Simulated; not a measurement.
# V(CH2)F3 (CH2F3V): a spread of methods and bases

Aim: run V(CH2)F3 (CH2F3V) under a spread of inputs, and see what each costs and gives.

Method: the settings change from run to run; program: unnamed code, Gaussian basis.

### Step 1. The relaxed structure

The geometry comes from an earlier relaxation with r2SCAN-D4/def2-SVP; it is a stationary point, not always the lowest conformer.

7 atoms, charge 0, spin multiplicity 1.

Atoms are counted from 1 here; the program's logs count them from 0.

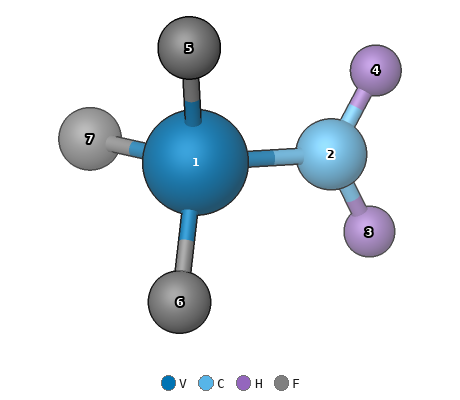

The structure; colours as in the key; atoms are numbered from 1 in the order of the file.

### Step 2. r2SCAN/pcseg-2

Options: density fitting with def2-universal-jkfit, the search for lower states set to off.

Input file in.yaml:

```yaml
crystal:
  periodic: [false, false, false]
  atoms:
    - {symbol: V, position_ang: [0.031438, 0.059240, -0.704908]}
    - {symbol: C, position_ang: [0.028304, 0.042185, 1.061820]}
    - {symbol: H, position_ang: [-0.816953, 0.463898, 1.626740]}
    - {symbol: H, position_ang: [0.826033, -0.469241, 1.621701]}
    - {symbol: F, position_ang: [1.654984, -0.098147, -1.196350]}
    - {symbol: F, position_ang: [-0.933403, 1.378188, -1.186613]}
    - {symbol: F, position_ang: [-0.790402, -1.376114, -1.222380]}
basis:
  gaussian: {orbitals: pcseg-2, fitting: {mean_field: def2-universal-jkfit}}
hamiltonian: {xc: {name: r2SCAN}}
scf: {lower_state_search: off}
```

Launch:

```
$ dft run in.yaml --threads 4 --pin off --events-out ev --progress --plain --max-ram 3916MiB
```

The log of the run:

```text
Functional definition: r2SCAN
  name "r2SCAN"
  cite "Furness, Kaplan, Ning, Perdew & Sun, J. Phys. Chem. Lett. 11, 8208 (2020) doi:10.1021/acs.jpclett.0c02405"
  cite "Furness, Kaplan, Ning, Perdew & Sun, J. Phys. Chem. Lett. 11, 9248 (2020) doi:10.1021/acs.jpclett.0c03077"
  parent r2scan
  parameter k0 = 0.174
  parameter k1 = 0.065
  parameter a1 = 4.9479
  exchange = r2scan_x(k0 = k0, k1 = k1, a1 = a1)
  correlation = r2scan_c
these checks for a lower state are left out or cut short: stability, starts, cluster_reference, orbital_swaps, neighbouring_geometries, increment
606 factors; integrals over basis functions are off by at most 1.0e0 eV
mean field evaluation 1: about -34894.9394 eV, gradient 9.5e1 eV
mean field evaluation 2: about -34482.0107 eV, gradient 5.0e2 eV
mean field evaluation 4: about -34904.7089 eV, gradient 6.0e1 eV
mean field evaluation 8: about -34911.3216 eV, gradient 2.6e0 eV
mean field evaluation 16: about -34911.3412 eV, gradient 2.6e-4 eV
mean field -34911.34117993 eV, -1282.9681246055 hartree, gradient 1.7e-6 eV, S^2 0.000000; 0 other end points of the search recorded, 0 dependent functions left out
reference -34911.34118973 eV, -1282.9681249657 hartree; 29, 29 occupied and 175, 175 virtual orbitals, 606 factors
Total energy: -34911.34118973 eV, -1282.9681249657 hartree
Checks for a lower state left out: stability, starts, cluster_reference, orbital_swaps, neighbouring_geometries, increment
```

It took 2.3 s on 4 threads of Arm Neoverse V2, shared host.

### Step 3. PBE0/ANO-RCC-VTZP

Set apart from the defaults: a point charge of 0.50 e beside it, D3(BJ) dispersion, the search for lower states set to off.

Edit in.yaml of step 2 so:

```diff
@@ -11,4 +11,5 @@
 basis:
-  gaussian: {orbitals: pcseg-2, fitting: {mean_field: def2-universal-jkfit}}
-hamiltonian: {xc: {name: r2SCAN}}
+  gaussian: {orbitals: ANO-RCC-VTZP, point_charges: [{charge: 0.50, position_ang: [6.041, -0.305, -0.021]}]}
+hamiltonian: {xc: {name: PBE0}, dispersion: d3bj}
 scf: {lower_state_search: off}
+output: {forces: true}
```

The command is unchanged.

The log of the run (excerpt; [...] marks lines left out):

```text
Functional definition: PBE0
  name "PBE0"
  cite "Adamo & Barone, J. Chem. Phys. 110, 6158 (1999) doi:10.1063/1.478522"
  cite "Perdew, Burke & Ernzerhof, Phys. Rev. Lett. 77, 3865 (1996) doi:10.1103/PhysRevLett.77.3865"
  parent pbe
[...]
1601 factors; their error is unknown
[...]
mean field -35052.21809955 eV, -1288.1452559119 hartree, gradient 6.8e-6 eV, S^2 0.000000; 0 other end points of the search recorded, 0 dependent functions left out
[...]
reference -35052.21816175 eV, -1288.1452581976 hartree; 29, 29 occupied and 178, 178 virtual orbitals, 1601 factors
Total energy: -35052.32193452 eV, -1288.1490717764 hartree
Relativity: scalar
Atom 0 at     0.031438     0.059240    -0.704908 Å, force    -0.425068     0.185656     0.233114 eV/Å
Atom 1 at     0.028304     0.042185     1.061820 Å, force    -0.004493    -0.042704     0.167233 eV/Å
Atom 2 at    -0.816953     0.463898     1.626740 Å, force     0.330826    -0.151622    -0.196108 eV/Å
Atom 3 at     0.826033    -0.469241     1.621701 Å, force    -0.332263     0.180214    -0.178912 eV/Å
Atom 4 at     1.654984    -0.098147    -1.196350 Å, force     0.488951    -0.032702    -0.055788 eV/Å
Atom 5 at    -0.933403     1.378188    -1.186613 Å, force     0.009384     0.035851     0.044854 eV/Å
Atom 6 at    -0.790402    -1.376114    -1.222380 Å, force    -0.052655    -0.174405     0.005937 eV/Å
Dipole moment:    -0.011164     0.136666     0.399958 e Å
Checks for a lower state left out: stability, starts, cluster_reference, orbital_swaps, neighbouring_geometries, increment
```

Wall time 7.5 s (4 threads of Arm Neoverse V2, shared host); peak memory 0.8 GiB.

Largest force 0.519 eV/Å, dipole 2.03 D.

### Step 4. LC-wPBE/def2-mTZVPP

Set apart from the defaults: charge +1, multiplicity 2, atoms shaken by 0.08 Å.

Input file in.yaml:

```yaml
crystal:
  periodic: [false, false, false]
  atoms:
    - {symbol: V, position_ang: [0.005303, 0.058312, -0.659250]}
    - {symbol: C, position_ang: [0.090122, 0.008384, 1.033929]}
    - {symbol: H, position_ang: [-0.801668, 0.415719, 1.707167]}
    - {symbol: H, position_ang: [0.794331, -0.493023, 1.694775]}
    - {symbol: F, position_ang: [1.627887, -0.148833, -1.126426]}
    - {symbol: F, position_ang: [-1.030454, 1.380634, -1.275228]}
    - {symbol: F, position_ang: [-0.801893, -1.403979, -1.252070]}
basis:
  gaussian: {orbitals: def2-mTZVPP}
total_charge: 1
magnetization: {spin_polarized: true, initial_magnetization: 1}
hamiltonian: {xc: {name: LC-wPBE}}
output: {forces: true}
```

The command is unchanged.

The log of the run (excerpt; [...] marks lines left out):

```text
Functional definition: LC-wPBE
  name "LC-wPBE"
  cite "Vydrov & Scuseria, J. Chem. Phys. 125, 234109 (2006) doi:10.1063/1.2409292"
  cite "Heyd & Scuseria, J. Chem. Phys. 120, 7274 (2004) doi:10.1063/1.1668634"
  cite "Ernzerhof & Perdew, J. Chem. Phys. 109, 3313 (1998) doi:10.1063/1.476928"
  cite "Perdew, Burke & Ernzerhof, Phys. Rev. Lett. 77, 3865 (1996) doi:10.1103/PhysRevLett.77.3865"
  parent pbe
[...]
1114 factors; their error is unknown
359 factors; integrals over basis functions are off by at most 2.8e-5 eV
[...]
mean field -34892.96936808 eV, -1282.2929729730 hartree, gradient 7.1e-5 eV, S^2 0.755915; 0 other end points of the search recorded, 0 dependent functions left out
[...]
reference -34892.96936809 eV, -1282.2929729731 hartree; 29, 28 occupied and 105, 106 virtual orbitals, 1114 factors
Total energy: -34892.96936809 eV, -1282.2929729731 hartree
Atom 0 at     0.005303     0.058312    -0.659250 Å, force    -1.957982    -0.141823    -9.258159 eV/Å
Atom 1 at     0.090122     0.008384     1.033929 Å, force    -2.256797     0.360142     7.625761 eV/Å
Atom 2 at    -0.801668     0.415719     1.707167 Å, force     1.499327    -0.501100    -1.633918 eV/Å
Atom 3 at     0.794331    -0.493023     1.694775 Å, force     0.599693    -0.185637    -0.208450 eV/Å
Atom 4 at     1.627887    -0.148833    -1.126426 Å, force    -1.274664     0.487898     0.421866 eV/Å
Atom 5 at    -1.030454     1.380634    -1.275228 Å, force     2.146599    -2.212989     1.516637 eV/Å
Atom 6 at    -0.801893    -1.403979    -1.252070 Å, force     1.243823     2.193508     1.536263 eV/Å
Dipole moment:     0.142028     0.095334     1.223310 e Å
```

Run time: 3.7 s. Hardware: 4 threads of Arm Neoverse V2, shared host.

Largest force 9.464 eV/Å, ⟨S²⟩ 0.756.

### Step 5. The runs in one table

| level | charge | multiplicity | geometry | functions | energy (eV) | time |
| --- | --- | --- | --- | --- | --- | --- |
| r2SCAN/pcseg-2 | 0 | 1 | relaxed | 204 | -34911.341 | 2.3 s |
| PBE0/ANO-RCC-VTZP | 0 | 1 | relaxed, point charge | 207 | -35052.322 | 7.5 s |
| LC-wPBE/def2-mTZVPP | 1 | 2 | shaken | 134 | -34892.969 | 3.7 s |

### Step 6. Outcome

```
quantity                     value
    runs                         3
quickest     r2SCAN/pcseg-2, 2.3 s
 slowest  PBE0/ANO-RCC-VTZP, 7.5 s
```

**Reading.** The runs differ in state or geometry as well as level, so their energies can't be set against each other. Run time spans a factor of 3, from r2SCAN/pcseg-2 to PBE0/ANO-RCC-VTZP. The jobs differ in tasks and options as well as level.
